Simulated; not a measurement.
Fe₃Se₄: single-point calculation (part 1 of 2)

- system: Fe₃Se₄ (7 atoms in the cell)
- method: DFT PBE, scalar-relativistic, plane waves, PAW, spin-polarised

The structure derives from a Materials Project entry. It belongs to a series of runs on one base structure; here: structure listed in a database for this formula (P-3m1, No. 164). Figures and captions count atoms from 1; the log counts them from 0 in places.

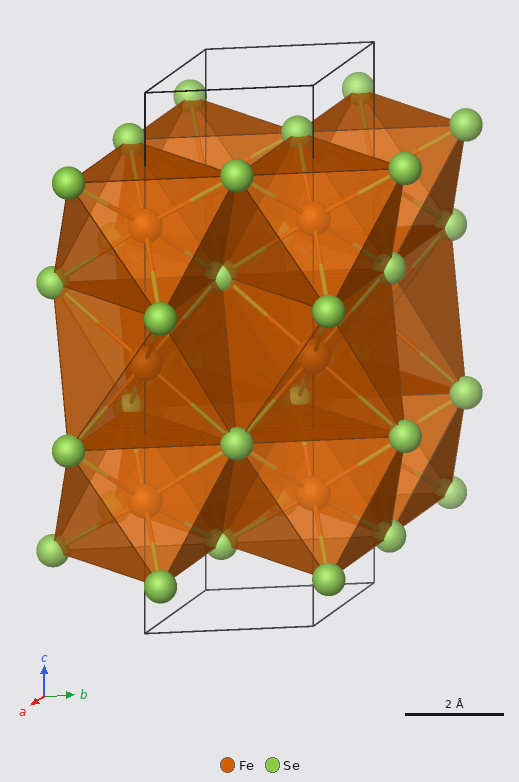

*The structure as given in the input (polyhedral view of the cell of the calculation, seen slightly off an axis; polyhedra are completed across the faces of the cell).*

**Input file**
```yaml
crystal:
  lattice:
    - [3.511447851, 0.0, 0.0]
    - [-1.7557239255, 3.041003043, 0.0]
    - [0.0, 0.0, 11.58449]
  atoms:
    - { symbol: Fe, position: [0.0, 0.0, 0.245745], spin: 4.0 }
    - { symbol: Fe, position: [0.0, 0.0, 0.5], spin: 4.0 }
    - { symbol: Fe, position: [0.0, 0.0, 0.754255], spin: 4.0 }
    - { symbol: Se, position: [0.33333333, 0.66666667, 0.36886] }
    - { symbol: Se, position: [0.66666667, 0.33333333, 0.63114] }
    - { symbol: Se, position: [0.66666667, 0.33333333, 0.135695] }
    - { symbol: Se, position: [0.33333333, 0.66666667, 0.864305] }
basis:
  ecutwfc: 420
kpoints:
  mp_grid: { grid: [6, 6, 2] }
hamiltonian:
  xc: pbe
scf:
  occupations: { method: gaussian, width: 0.1 }
  lower_state_search: "off"
output:
  forces: true
  stress: true
  eigenvalues: true
  populations: true
magnetization:
  spin_polarized: true
```

Run on 1 thread of Intel Xeon (Sapphire Rapids), 176 GiB of memory available, shared host.

Command:
```bash
dft run input.yaml --threads 1 --pin off --max-ram 2560MiB --backend cpu --events-out ev --progress --plain --runs-dir out
```

**Log**
```
Engine: dft, x86_64-unknown-linux-gnu
Pseudopotentials: kind: paw
Pseudopotential: Fe, paw, valence charge 16, recommended cutoff 420 eV (normal), Fe.paw
Pseudopotential: Se, paw, valence charge 16, recommended cutoff 420 eV (normal), Se.paw
Functional definition: PBE
  parameter kappa = 0.804
  parameter beta = 0.06672455060314922
  exchange = pbe_x(kappa = kappa, mu = beta*pi^2/3)
  correlation = pbe_c(beta = beta)
Crystal: 7 atoms, lattice volume = 123.703 Å³
Basis set: ecut = 420 eV, 2385 PW (Γ), exchange–correlation on 48×48×160 points (8 copies of the dense FFT grid, shifted against one another)
Bands: 75, of which v1, the nominal top of the filled ones, is band 56 counted from 1 (55 counted from 0)
Symmetry: 12 space group operations
Space group: P-3m1 (ITA 164), of the structure as read, at distance tolerance 5.0e-5 Å
Magnetic group: BNS 164.85 (UNI 1315), of the structure as read, at distance tolerance 5.0e-5 Å
k-points: 14 of 72
Non-local potential: Fe, projectors of the file, l = 0: 3, l = 1: 2, l = 2: 3, l = 3: 1
Non-local potential: Se, projectors of the file, l = 0: 2, l = 1: 2, l = 2: 3, l = 3: 1
PAW form: soft (Blöchl's): semilocal exchange-correlation on the pseudo side does not see the compensation charge
PAW one-centre angular grid: Fe, 590 points (default); XC on 64 Gauss nodes
PAW one-centre angular grid: Se, 590 points (default); XC on 64 Gauss nodes
Initial density: superposition of atomic densities (chi_scale 0.1, normalization cell, long waves kept (reshape's long-wave potential 0.71 eV rms))
Starting moments: Σ|m| = 12 μB on 3 of 7 sites
Initial wavefunctions: pseudopotential atomic-orbital guess
Functional: x = pbe(κ = 0.804, μ = 0.2195149727645171), c = pbe(β = 0.06672455060314922)
SCF iter   1: F=—  HF=-35326.089926 eV  |F-HF|=—  |Δ(HF+E_count)|=         —  Δρ=2.44e-1 (↑4.83e-2 ↓2.44e-1)  dr2=1.65e2  dr2_m=1.90e1  M=4.421 μB ∫|m|=5.338 μB  β_m=0.30  ethr=3.10e-3  ⟨swp⟩=5.7  Hψ=7403  notcnv=0  defer=37
preconditioner: auto → Kerker (q_TF=auto, 2.683 Å⁻¹)  [metal: Δε(μ)=0.030 eV  Ē_g=10.682 eV  σ=0.100 eV  W_gap=0.17  n_scr=50 (ndim 8)  ℏωp=23.1 eV  f_vac=0.046  D(μ)=8.59/eV (n_scr^D=78)]
spin=Collinear: Kerker preconditioning applied to the charge; magnetization (m = ρ↑ − ρ↓) channel mixes plain (no charge-response kernel on spin).
SCF iter   2: F=—  HF=-35320.857641 eV  |F-HF|=—  |Δ(HF+E_count)|=    5.23e0  Δρ=1.13e-1 (↑1.13e-1 ↓7.53e-2)  dr2=2.85e1  dr2_m=3.02e0  M=9.321 μB ∫|m|=9.459 μB  β_m=0.30  ethr=3.10e-3  ⟨swp⟩=3.9  Hψ=4596  notcnv=0  defer=303
SCF iter   3: F=—  HF=-35318.698584 eV  |F-HF|=—  |Δ(HF+E_count)|=    2.16e0  Δρ=9.83e-2 (↑7.80e-2 ↓9.83e-2)  dr2=4.04e1  dr2_m=5.12e0  M=8.055 μB ∫|m|=8.759 μB  β_m=0.30  ethr=3.10e-3  ⟨swp⟩=3.0  Hψ=4477  notcnv=0  defer=264
SCF iter   4: F=—  HF=-35318.052063 eV  |F-HF|=—  |Δ(HF+E_count)|=   6.47e-1  Δρ=6.31e-2 (↑6.31e-2 ↓5.86e-2)  dr2=4.69e0  dr2_m=3.84e0  M=8.171 μB ∫|m|=8.818 μB  β_m=0.30  ethr=3.10e-3  ⟨swp⟩=2.5  Hψ=2780  notcnv=0  defer=269
Mixer restart at iter 4: flushing history
spin-set hold released at iteration 4 (the charge has settled, or the pull on large starting moments outlasts its swing): the magnetisation degrees of freedom join the quasi-Newton model from the next iteration; the mixer history was flushed
SCF iter   5: F=—  HF=-35318.268095 eV  |F-HF|=—  |Δ(HF+E_count)|=   2.16e-1  Δρ=5.36e-2 (↑5.34e-2 ↓5.36e-2)  dr2=9.93e0  dr2_m=2.76e0  M=7.559 μB ∫|m|=8.378 μB  β_m=0.65  ethr=3.10e-3  ⟨swp⟩=2.0  Hψ=2186  notcnv=0  defer=269
SCF iter   6: F=—  HF=-35320.400913 eV  |F-HF|=—  |Δ(HF+E_count)|=    2.13e0  Δρ=1.54e-1 (↑7.19e-2 ↓1.54e-1)  dr2=6.42e1  dr2_m=6.06e0  M=5.712 μB ∫|m|=6.732 μB  β_m=0.19  ethr=3.10e-3  ⟨swp⟩=2.8  Hψ=2846  notcnv=0  defer=270  recentre
SCF iter   7: F=—  HF=-35318.825469 eV  |F-HF|=—  |Δ(HF+E_count)|=    1.58e0  Δρ=4.88e-2 (↑4.88e-2 ↓1.85e-2)  dr2=3.68e0  dr2_m=4.61e-1  M=7.447 μB ∫|m|=8.008 μB  β_m=0.42  ethr=3.10e-3  ⟨swp⟩=3.0  Hψ=3020  notcnv=0  defer=287
SCF iter   8: F=—  HF=-35318.677923 eV  |F-HF|=—  |Δ(HF+E_count)|=   1.48e-1  Δρ=3.96e-2 (↑1.25e-2 ↓3.96e-2)  dr2=2.67e0  dr2_m=6.24e-1  M=5.065 μB ∫|m|=5.597 μB  β_m=0.38  ethr=3.10e-3  ⟨swp⟩=3.0  Hψ=3192  notcnv=0  defer=282
SCF iter   9: F=—  HF=-35318.666296 eV  |F-HF|=—  |Δ(HF+E_count)|=   1.16e-2  Δρ=3.10e-2 (↑1.17e-2 ↓3.10e-2)  dr2=1.33e0  dr2_m=4.47e-1  M=5.151 μB ∫|m|=5.686 μB  β_m=0.69  ethr=2.38e-3  ⟨swp⟩=1.0  Hψ=1888  notcnv=0  defer=281
SCF iter  10: F=—  HF=-35318.742375 eV  |F-HF|=—  |Δ(HF+E_count)|=   7.61e-2  Δρ=2.54e-2 (↑4.55e-3 ↓2.54e-2)  dr2=1.37e0  dr2_m=1.94e-1  M=5.234 μB ∫|m|=5.670 μB  β_m=0.78  ethr=1.19e-3  ⟨swp⟩=2.0  Hψ=2081  notcnv=0  defer=293
SCF iter  11: F=—  HF=-35318.712334 eV  |F-HF|=—  |Δ(HF+E_count)|=   3.00e-2  Δρ=4.02e-3 (↑2.59e-3 ↓4.02e-3)  dr2=3.29e-2  dr2_m=7.25e-3  M=5.253 μB ∫|m|=5.558 μB  β_m=0.86  ethr=1.19e-3  ⟨swp⟩=2.0  Hψ=2266  notcnv=0  defer=312
SCF iter  12: F=—  HF=-35318.713544 eV  |F-HF|=—  |Δ(HF+E_count)|=   1.21e-3  Δρ=1.45e-3 (↑1.45e-3 ↓1.35e-3)  dr2=1.23e-2  dr2_m=8.89e-4  M=5.243 μB ∫|m|=5.562 μB  β_m=0.92  ethr=2.94e-5  ⟨swp⟩=1.7  Hψ=2362  notcnv=0  defer=312
SCF iter  13: F=—  HF=-35318.715259 eV  |F-HF|=—  |Δ(HF+E_count)|=   1.71e-3  Δρ=2.30e-3 (↑8.74e-4 ↓2.30e-3)  dr2=2.15e-2  dr2_m=9.13e-4  M=5.237 μB ∫|m|=5.553 μB  β_m=0.90  ethr=1.10e-5  ⟨swp⟩=2.1  Hψ=2565  notcnv=0  defer=313
SCF iter  14: F=—  HF=-35318.715625 eV  |F-HF|=—  |Δ(HF+E_count)|=   3.66e-4  Δρ=3.56e-3 (↑1.04e-3 ↓3.56e-3)  dr2=4.95e-2  dr2_m=2.06e-3  M=5.241 μB ∫|m|=5.557 μB  β_m=0.58  ethr=1.10e-5  ⟨swp⟩=1.0  Hψ=1830  notcnv=0  defer=315  recentre
SCF iter  15: F=—  HF=-35318.714433 eV  |F-HF|=—  |Δ(HF+E_count)|=   1.19e-3  Δρ=7.66e-4 (↑5.46e-4 ↓7.66e-4)  dr2=4.72e-3  dr2_m=1.09e-4  M=5.241 μB ∫|m|=5.552 μB  β_m=0.62  ethr=1.10e-5  ⟨swp⟩=1.7  Hψ=1833  notcnv=0  defer=315
SCF iter  16: F=—  HF=-35318.714557 eV  |F-HF|=—  |Δ(HF+E_count)|=   1.25e-4  Δρ=1.15e-3 (↑3.41e-4 ↓1.15e-3)  dr2=5.07e-3  dr2_m=3.23e-4  M=5.241 μB ∫|m|=5.546 μB  β_m=0.47  ethr=4.21e-6  ⟨swp⟩=1.2  Hψ=1789  notcnv=0  defer=315
SCF iter  17: F=—  HF=-35318.714477 eV  |F-HF|=—  |Δ(HF+E_count)|=   8.04e-5  Δρ=4.36e-4 (↑1.36e-4 ↓4.36e-4)  dr2=7.54e-4  dr2_m=3.70e-5  M=5.242 μB ∫|m|=5.548 μB  β_m=0.46  ethr=4.21e-6  ⟨swp⟩=1.0  Hψ=1782  notcnv=0  defer=315
SCF iter  18: F=—  HF=-35318.714473 eV  |F-HF|=—  |Δ(HF+E_count)|=   3.61e-6  Δρ=7.63e-5 (↑7.27e-5 ↓7.63e-5)  dr2=4.40e-5  dr2_m=7.79e-7  M=5.242 μB ∫|m|=5.548 μB  β_m=0.44  ethr=6.73e-7  ⟨swp⟩=1.0  Hψ=1782  notcnv=0  defer=315
SCF iter  19: F=—  HF=-35318.714494 eV  |F-HF|=—  |Δ(HF+E_count)|=   2.02e-5  Δρ=1.15e-4 (↑3.26e-5 ↓1.15e-4)  dr2=3.53e-5  dr2_m=2.81e-6  M=5.243 μB ∫|m|=5.549 μB  β_m=0.46  ethr=3.93e-8  ⟨swp⟩=2.0  Hψ=2007  notcnv=0  defer=315
SCF iter  20: F=—  HF=-35318.714494 eV  |F-HF|=—  |Δ(HF+E_count)|=   2.66e-7  Δρ=9.95e-5 (↑2.32e-5 ↓9.95e-5)  dr2=2.82e-5  dr2_m=1.92e-6  M=5.243 μB ∫|m|=5.549 μB  β_m=0.59  ethr=3.15e-8  ⟨swp⟩=1.0  Hψ=1782  notcnv=0  defer=315
SCF iter  21: F=—  HF=-35318.714494 eV  |F-HF|=—  |Δ(HF+E_count)|=   1.52e-7  Δρ=4.51e-5 (↑1.29e-5 ↓4.51e-5)  dr2=7.06e-6  dr2_m=3.32e-7  M=5.242 μB ∫|m|=5.550 μB  β_m=0.78  ethr=2.52e-8  ⟨swp⟩=1.0  Hψ=1782  notcnv=0  defer=315
SCF iter  22: F=—  HF=-35318.714494 eV  |F-HF|=—  |Δ(HF+E_count)|=   3.77e-8  Δρ=2.02e-5 (↑4.48e-6 ↓2.02e-5)  dr2=1.20e-6  dr2_m=7.45e-8  M=5.242 μB ∫|m|=5.550 μB  β_m=0.76  ethr=6.30e-9  ⟨swp⟩=1.0  Hψ=1782  notcnv=0  defer=315
SCF iter  23: F=-35318.714494 eV  HF=-35318.714494 eV  |F-HF|=1.63e-8  |Δ(HF+E_count)|=   1.80e-8  Δρ=2.47e-6 (↑1.42e-6 ↓2.47e-6)  dr2=2.07e-8  dr2_m=9.10e-10  M=5.242 μB ∫|m|=5.550 μB  ethr=8.93e-11  ⟨swp⟩=9.3  Hψ=9443  notcnv=0
SCF 1 converged in 23 iterations: F = -35318.714494 eV  dr2 = 2.07e-8
  greatest PAW one-centre occupation: 1.004 electrons in one spin orbital (limit 2), on the Fe atom at site 1 (counted from 0), in its partial waves of l = 1
```

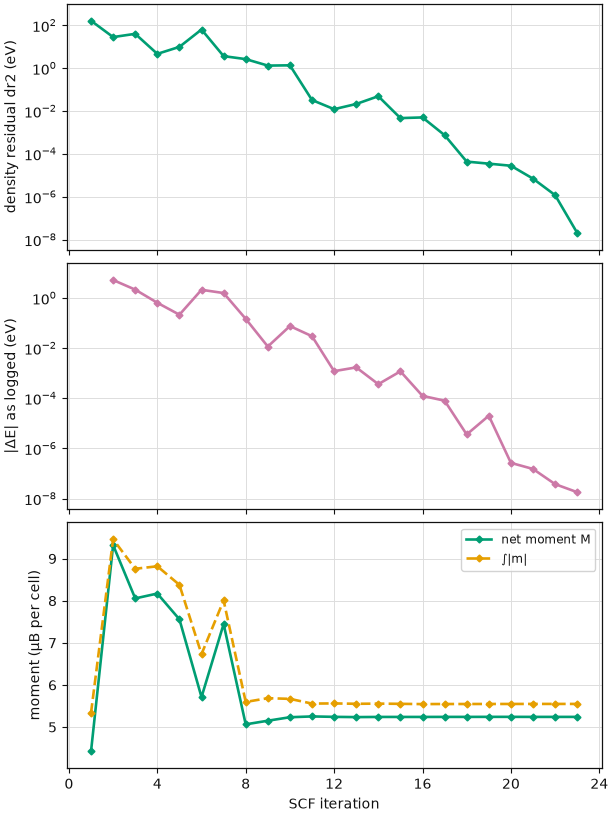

*Convergence of the self-consistent field: density residual dr2, size of the energy change and magnetic moment against the SCF iteration.*

The residual falls unevenly and jumps up by a factor of two or more 3 times on the way down. The net moment goes from 4.4 to 5.2 μB per cell, with excursions between 4.4 and 9.3 on the way.

```
SCF converged after 23 iterations
Magnetization: 5.2423 μB (58.6212 up, 53.3788 down)
Absolute magnetization: 5.5413 μB (∫|ρ↑−ρ↓|, with the PAW one-centre terms)
Spin contamination: 0.1609 ħ² per cell (⟨S²⟩ above its minimum at these occupations)
Per-site moments (μB) at R_I (Å): [(1.2032229801206897, 0.9878828274792669), (2.6455224834003372, 1.045020288688224), (1.2032229801206902, 0.9878828274792667), (0.044704236838838764, 1.02248465732394), (0.04470423683883832, 1.0224846573239397), (-0.019325601810884264, 0.9878828274792669), (-0.01932560181088433, 0.9878828274792667)]
Free energy (F): -35318.714494 eV
Harris-Foulkes:  -35318.714494 eV  (|F-HF|=1.63e-8)
Internal energy: -35318.679209 eV  (E = F + TS)
E sigma→0 (E₀):  -35318.696851 eV
Entropy (-TS):   -0.035285 eV (-5.041 meV/atom)
Fermi energy:    12.407611 eV
```

Time and hardware: the PBE single point behind this (7 atoms in its input) took 27 s of wall time on one thread of Intel Xeon Platinum 8488C (Sapphire Rapids). The machine was shared, so the time is rough. The program was a development build.
